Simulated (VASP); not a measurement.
# Electronic density of states of CdF₂

CdF₂ in the cubic space group Fm3̄m; a = 5.437 Å. A rev-vdW-DF2 calculation by VASP (9 × 9 × 9 k-points). The curves are smoothed (Gaussian, σ = 0.1 eV). Projections count the spheres around the atoms, so they don't add up to the total; percentages are shares of the projected part. Zero is the top of the valence band.

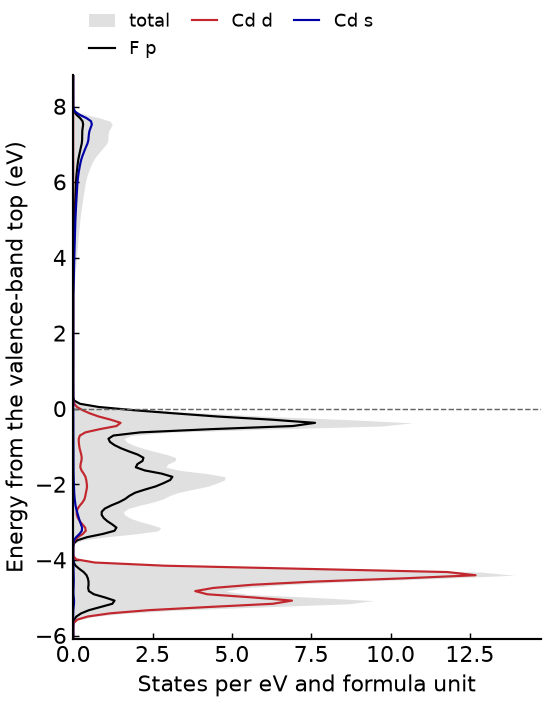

At the top of the valence band, within 1 eV of its edge, the states are mainly F p (84 %) with Cd d (15 %). The gap is 2.9 eV wide. Two groups of filled states stand apart in the plot, 0.8 eV from each other: 12 electrons per formula unit between −3.4 and 0.0 eV (F p leads) and 10 electrons per formula unit between −5.5 and −4.2 eV (Cd d leads). The highest peak of filled states in the plot, at about −4.4 eV, is nearly all Cd d (96 %).

rev-vdW-DF2 as a rule gives too small a gap. The cell's volume is 3 % above the measured one.

The run (VASP, SCF and DOS, rev-vdW-DF2, CdF2, 3 atoms, k-mesh 9×9×9, cutoff 520 eV) took 46 s on 2 MPI ranks of Intel Xeon 6975P-C (Granite Rapids), shared host.
